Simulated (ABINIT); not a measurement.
Run report: CrN, phonon calculation (part 1 of 4)

- system: CrN (P1, 2 atoms in the cell)
- method: Kohn-Sham DFT of a periodic cell, PBEsol, DFT+U, unnamed-code PAW PBE default generated set, frozen core, spin-polarised (ABINIT 10.8.3)

The structure derives from a Materials Project entry.

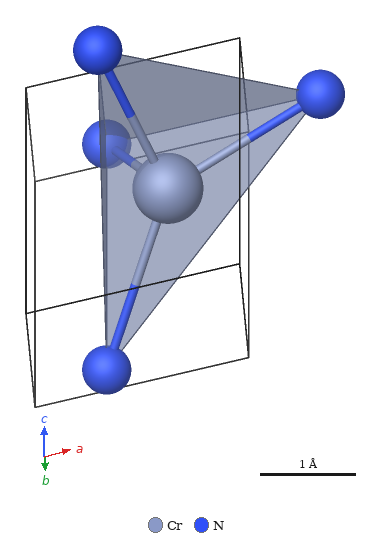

**Figure 1.** The structure as given in the input (polyhedral view of the cell of the calculation, seen at an oblique angle; polyhedra are completed across the faces of the cell). An atom can appear more than once, as a periodic image.

Input:
```
ndtset 2

pp_dirpath "./"
pseudos "Cr.GGA_PBE-dft.xml, N.GGA_PBE-dft.xml"

acell 2.67178567 2.6717856643 2.57894308 Angstrom
rprim
     1.0000000000     0.0000000000     0.0000000000
    -0.4999999992     0.8660254042     0.0000000000
     0.0000000000     0.0000000000     1.0000000000
ntypat 2
znucl 24 7
natom 2
typat 1 2
chkprim 0
chksymtnons 0
tolsym 1.0e-6
xred
   0.6497775600   0.3418642900   0.5533298700
   0.3502224400   0.6581357100   0.9466701300

ecut 14.0
pawecutdg 28.0
pawxcdev 0
pawovlp -1

ngkpt 8 8 8
nshiftk 1
shiftk 0.0 0.0 0.0

ixc -116133

nband 19
occopt 3
tsmear 0.00183747

nsppol 2
spinat
     0.0000000000     0.0000000000     3.0000000000
     0.0000000000     0.0000000000     0.0000000000

usepawu 4
lpawu 2 -1
upawu 3.5 0.0 eV
jpawu 0.9 0.0 eV
dmatpuopt 1

nstep 80

prteig 0
prtebands 0
prtwf 0
prtden 0
prtpot 0

kptopt1 1
tolvrs1 1.0e-11
prtwf1 1
tolwfr1 1.0e-14
nbdbuf1 4
nline1 6

rfphon2 1
rfatpol2 1 2
rfdir2 1 1 1
getwfk2 1
kptopt2 2
nqpt2 1
qpt2 0.0 0.0 0.0
tolvrs2 1.0e-8
```

File mrgddb.in:
```
merged_DDB
CrN
2
runo_DS1_DDB
runo_DS2_DDB
```

File anaddb.abi:
```
ddb_filepath "merged_DDB"
output_file "anaddb.abo"
outdata_prefix "ana"
asr 2
chneut 0
dipdip 0
dieflag 0
enunit 0
eivec 1
nph1l 1
qph1l 0.0 0.0 0.0 1.0
```

Command:
```bash
abinit run.abi > log 2>&1
mrgddb < mrgddb.in > mrgddb.log 2>&1
anaddb anaddb.abi > anaddb.log 2>&1
```

What the program printed:
```
.Version 10.8.3 of ABINIT
 DATASET    1 : space group P1 (#  1); Bravais aP (primitive triclinic)
================================================================================
 Values of the parameters that define the memory need for DATASET  1.
     intxc =       0    ionmov =       0      iscf =      17    lmnmax =      31
     lnmax =       9     mgfft =      18  mpssoang =       4    mqgrid =    3001
     natom =       2  nloc_mem =       2    nspden =       2   nspinor =       1
    nsppol =       2      nsym =       1    n1xccc =       1    ntypat =       2
    occopt =       3   xclevel =       2
       mpw =         284          nfft =        5832          nkpt =         260
 PAW method is used; the additional fine FFT grid is defined by:
   mgfftf=        27    nfftf =     17496
================================================================================
================================================================================

 DATASET    2 : space group P1 (#  1); Bravais aP (primitive triclinic)
================================================================================
 Values of the parameters that define the memory need for DATASET  2 (RF).
     intxc =       0      iscf =       7    lmnmax =      31     lnmax =       9
     mgfft =      18  mpssoang =       4    mqgrid =    3001     natom =       2
  nloc_mem =       2    nspden =       2   nspinor =       1    nsppol =       2
      nsym =       1    n1xccc =       1    ntypat =       2    occopt =       3
   xclevel =       2
      nfft =        5832          nkpt =         260
================================================================================
================================================================================

--------------------------------------------------------------------------------
------------- Echo of variables that govern the present computation ------------
--------------------------------------------------------------------------------
 -outvars: echo values of preprocessed input variables --------
            acell      5.0489431834E+00  5.0489431727E+00  4.8734961155E+00 Bohr
              amu      5.19961000E+01  1.40067400E+01
          chkprim           0
      chksymtnons           0
        dmatpuopt           1
             ecut      1.40000000E+01 Hartree
           getwfk1          0
           getwfk2          1
             iscf1         17
             iscf2          7
                       outvar_i_n : Printing only first  50 k-points.
              ixc     -116133
           jdtset        1    2
            jpawu      3.30743900E-02  0.00000000E+00 Hartree
                       outvar_i_n : Printing only first  50 k-points.
           kptopt1          1
           kptopt2          2
         kptrlatt        8    0    0      0    8    0      0    0    8
          kptrlen      3.89879689E+01
            lpawu           2      -1
            natom           2
            nband          19
           nbdbuf1          4
           nbdbuf2          2
           ndtset           2
            ngfft          18      18      18
          ngfftdg          27      27      24
             nkpt         260
            nline1          6
            nline2          4
             nqpt1          0
             nqpt2          1
           nspden           2
           nsppol           2
            nstep          80
             nsym           1
           ntypat           2
                       prtocc : prtvol=0, do not print more k-points.
                       1.000000  1.000000  1.000000  1.000000  1.000000  1.000000
                       1.000000  1.000000  1.000000  1.000000  0.000000  0.000000
                       0.000000  0.000000  0.000000  0.000000  0.000000  0.000000
                       0.000000
                       1.000000  1.000000  1.000000  1.000000  1.000000  1.000000
                       1.000000  1.000000  1.000000  1.000000  0.000000  0.000000
                       0.000000  0.000000  0.000000  0.000000  0.000000  0.000000
                       0.000000
                       1.000000  1.000000  1.000000  1.000000  1.000000  1.000000
                       1.000000  1.000000  1.000000  1.000000  0.000000  0.000000
                       0.000000  0.000000  0.000000  0.000000  0.000000  0.000000
                       0.000000
                       1.000000  1.000000  1.000000  1.000000  1.000000  1.000000
                       1.000000  1.000000  1.000000  1.000000  0.000000  0.000000
                       0.000000  0.000000  0.000000  0.000000  0.000000  0.000000
                       0.000000
                       1.000000  1.000000  1.000000  1.000000  1.000000  1.000000
                       1.000000  1.000000  1.000000  1.000000  0.000000  0.000000
                       0.000000  0.000000  0.000000  0.000000  0.000000  0.000000
                       0.000000
                       1.000000  1.000000  1.000000  1.000000  1.000000  1.000000
                       1.000000  1.000000  1.000000  1.000000  0.000000  0.000000
                       0.000000  0.000000  0.000000  0.000000  0.000000  0.000000
                       0.000000
                       1.000000  1.000000  1.000000  1.000000  1.000000  1.000000
                       1.000000  1.000000  1.000000  1.000000  0.000000  0.000000
                       0.000000  0.000000  0.000000  0.000000  0.000000  0.000000
                       0.000000
                       1.000000  1.000000  1.000000  1.000000  1.000000  1.000000
                       1.000000  1.000000  1.000000  1.000000  0.000000  0.000000
                       0.000000  0.000000  0.000000  0.000000  0.000000  0.000000
                       0.000000
                       1.000000  1.000000  1.000000  1.000000  1.000000  1.000000
                       1.000000  1.000000  1.000000  1.000000  0.000000  0.000000
                       0.000000  0.000000  0.000000  0.000000  0.000000  0.000000
                       0.000000
                       1.000000  1.000000  1.000000  1.000000  1.000000  1.000000
                       1.000000  1.000000  1.000000  1.000000  0.000000  0.000000
                       0.000000  0.000000  0.000000  0.000000  0.000000  0.000000
                       0.000000
                       1.000000  1.000000  1.000000  1.000000  1.000000  1.000000
                       1.000000  1.000000  1.000000  1.000000  0.000000  0.000000
                       0.000000  0.000000  0.000000  0.000000  0.000000  0.000000
                       0.000000
                       1.000000  1.000000  1.000000  1.000000  1.000000  1.000000
                       1.000000  1.000000  1.000000  1.000000  0.000000  0.000000
                       0.000000  0.000000  0.000000  0.000000  0.000000  0.000000
                       0.000000
                       1.000000  1.000000  1.000000  1.000000  1.000000  1.000000
                       1.000000  1.000000  1.000000  1.000000  0.000000  0.000000
                       0.000000  0.000000  0.000000  0.000000  0.000000  0.000000
                       0.000000
                       1.000000  1.000000  1.000000  1.000000  1.000000  1.000000
                       1.000000  1.000000  1.000000  1.000000  0.000000  0.000000
                       0.000000  0.000000  0.000000  0.000000  0.000000  0.000000
                       0.000000
                       1.000000  1.000000  1.000000  1.000000  1.000000  1.000000
                       1.000000  1.000000  1.000000  1.000000  0.000000  0.000000
                       0.000000  0.000000  0.000000  0.000000  0.000000  0.000000
                       0.000000
                       1.000000  1.000000  1.000000  1.000000  1.000000  1.000000
                       1.000000  1.000000  1.000000  1.000000  0.000000  0.000000
                       0.000000  0.000000  0.000000  0.000000  0.000000  0.000000
                       0.000000
                       1.000000  1.000000  1.000000  1.000000  1.000000  1.000000
                       1.000000  1.000000  1.000000  1.000000  0.000000  0.000000
                       0.000000  0.000000  0.000000  0.000000  0.000000  0.000000
                       0.000000
                       1.000000  1.000000  1.000000  1.000000  1.000000  1.000000
                       1.000000  1.000000  1.000000  1.000000  0.000000  0.000000
                       0.000000  0.000000  0.000000  0.000000  0.000000  0.000000
                       0.000000
                       1.000000  1.000000  1.000000  1.000000  1.000000  1.000000
                       1.000000  1.000000  1.000000  1.000000  0.000000  0.000000
                       0.000000  0.000000  0.000000  0.000000  0.000000  0.000000
                       0.000000
                       1.000000  1.000000  1.000000  1.000000  1.000000  1.000000
                       1.000000  1.000000  1.000000  1.000000  0.000000  0.000000
                       0.000000  0.000000  0.000000  0.000000  0.000000  0.000000
                       0.000000
                       1.000000  1.000000  1.000000  1.000000  1.000000  1.000000
                       1.000000  1.000000  1.000000  1.000000  0.000000  0.000000
                       0.000000  0.000000  0.000000  0.000000  0.000000  0.000000
                       0.000000
                       1.000000  1.000000  1.000000  1.000000  1.000000  1.000000
                       1.000000  1.000000  1.000000  1.000000  0.000000  0.000000
                       0.000000  0.000000  0.000000  0.000000  0.000000  0.000000
                       0.000000
                       1.000000  1.000000  1.000000  1.000000  1.000000  1.000000
                       1.000000  1.000000  1.000000  1.000000  0.000000  0.000000
                       0.000000  0.000000  0.000000  0.000000  0.000000  0.000000
                       0.000000
                       1.000000  1.000000  1.000000  1.000000  1.000000  1.000000
                       1.000000  1.000000  1.000000  1.000000  0.000000  0.000000
                       0.000000  0.000000  0.000000  0.000000  0.000000  0.000000
                       0.000000
                       1.000000  1.000000  1.000000  1.000000  1.000000  1.000000
                       1.000000  1.000000  1.000000  1.000000  0.000000  0.000000
                       0.000000  0.000000  0.000000  0.000000  0.000000  0.000000
                       0.000000
                       1.000000  1.000000  1.000000  1.000000  1.000000  1.000000
                       1.000000  1.000000  1.000000  1.000000  0.000000  0.000000
                       0.000000  0.000000  0.000000  0.000000  0.000000  0.000000
                       0.000000
                       1.000000  1.000000  1.000000  1.000000  1.000000  1.000000
                       1.000000  1.000000  1.000000  1.000000  0.000000  0.000000
                       0.000000  0.000000  0.000000  0.000000  0.000000  0.000000
                       0.000000
                       1.000000  1.000000  1.000000  1.000000  1.000000  1.000000
                       1.000000  1.000000  1.000000  1.000000  0.000000  0.000000
                       0.000000  0.000000  0.000000  0.000000  0.000000  0.000000
                       0.000000
                       1.000000  1.000000  1.000000  1.000000  1.000000  1.000000
                       1.000000  1.000000  1.000000  1.000000  0.000000  0.000000
                       0.000000  0.000000  0.000000  0.000000  0.000000  0.000000
                       0.000000
                       1.000000  1.000000  1.000000  1.000000  1.000000  1.000000
                       1.000000  1.000000  1.000000  1.000000  0.000000  0.000000
                       0.000000  0.000000  0.000000  0.000000  0.000000  0.000000
                       0.000000
                       1.000000  1.000000  1.000000  1.000000  1.000000  1.000000
                       1.000000  1.000000  1.000000  1.000000  0.000000  0.000000
                       0.000000  0.000000  0.000000  0.000000  0.000000  0.000000
                       0.000000
                       1.000000  1.000000  1.000000  1.000000  1.000000  1.000000
                       1.000000  1.000000  1.000000  1.000000  0.000000  0.000000
                       0.000000  0.000000  0.000000  0.000000  0.000000  0.000000
                       0.000000
                       1.000000  1.000000  1.000000  1.000000  1.000000  1.000000
                       1.000000  1.000000  1.000000  1.000000  0.000000  0.000000
                       0.000000  0.000000  0.000000  0.000000  0.000000  0.000000
                       0.000000
                       1.000000  1.000000  1.000000  1.000000  1.000000  1.000000
                       1.000000  1.000000  1.000000  1.000000  0.000000  0.000000
                       0.000000  0.000000  0.000000  0.000000  0.000000  0.000000
                       0.000000
                       1.000000  1.000000  1.000000  1.000000  1.000000  1.000000
                       1.000000  1.000000  1.000000  1.000000  0.000000  0.000000
                       0.000000  0.000000  0.000000  0.000000  0.000000  0.000000
                       0.000000
                       1.000000  1.000000  1.000000  1.000000  1.000000  1.000000
                       1.000000  1.000000  1.000000  1.000000  0.000000  0.000000
                       0.000000  0.000000  0.000000  0.000000  0.000000  0.000000
                       0.000000
                       1.000000  1.000000  1.000000  1.000000  1.000000  1.000000
                       1.000000  1.000000  1.000000  1.000000  0.000000  0.000000
                       0.000000  0.000000  0.000000  0.000000  0.000000  0.000000
                       0.000000
                       1.000000  1.000000  1.000000  1.000000  1.000000  1.000000
                       1.000000  1.000000  1.000000  1.000000  0.000000  0.000000
                       0.000000  0.000000  0.000000  0.000000  0.000000  0.000000
                       0.000000
                       1.000000  1.000000  1.000000  1.000000  1.000000  1.000000
                       1.000000  1.000000  1.000000  1.000000  0.000000  0.000000
                       0.000000  0.000000  0.000000  0.000000  0.000000  0.000000
                       0.000000
                       1.000000  1.000000  1.000000  1.000000  1.000000  1.000000
                       1.000000  1.000000  1.000000  1.000000  0.000000  0.000000
                       0.000000  0.000000  0.000000  0.000000  0.000000  0.000000
                       0.000000
                       1.000000  1.000000  1.000000  1.000000  1.000000  1.000000
                       1.000000  1.000000  1.000000  1.000000  0.000000  0.000000
                       0.000000  0.000000  0.000000  0.000000  0.000000  0.000000
                       0.000000
                       1.000000  1.000000  1.000000  1.000000  1.000000  1.000000
                       1.000000  1.000000  1.000000  1.000000  0.000000  0.000000
                       0.000000  0.000000  0.000000  0.000000  0.000000  0.000000
                       0.000000
                       1.000000  1.000000  1.000000  1.000000  1.000000  1.000000
```

Time and hardware: the PBEsol+U phonon run behind this took 33 min on one thread of Arm Neoverse V2. The host was shared, so the time is rough.
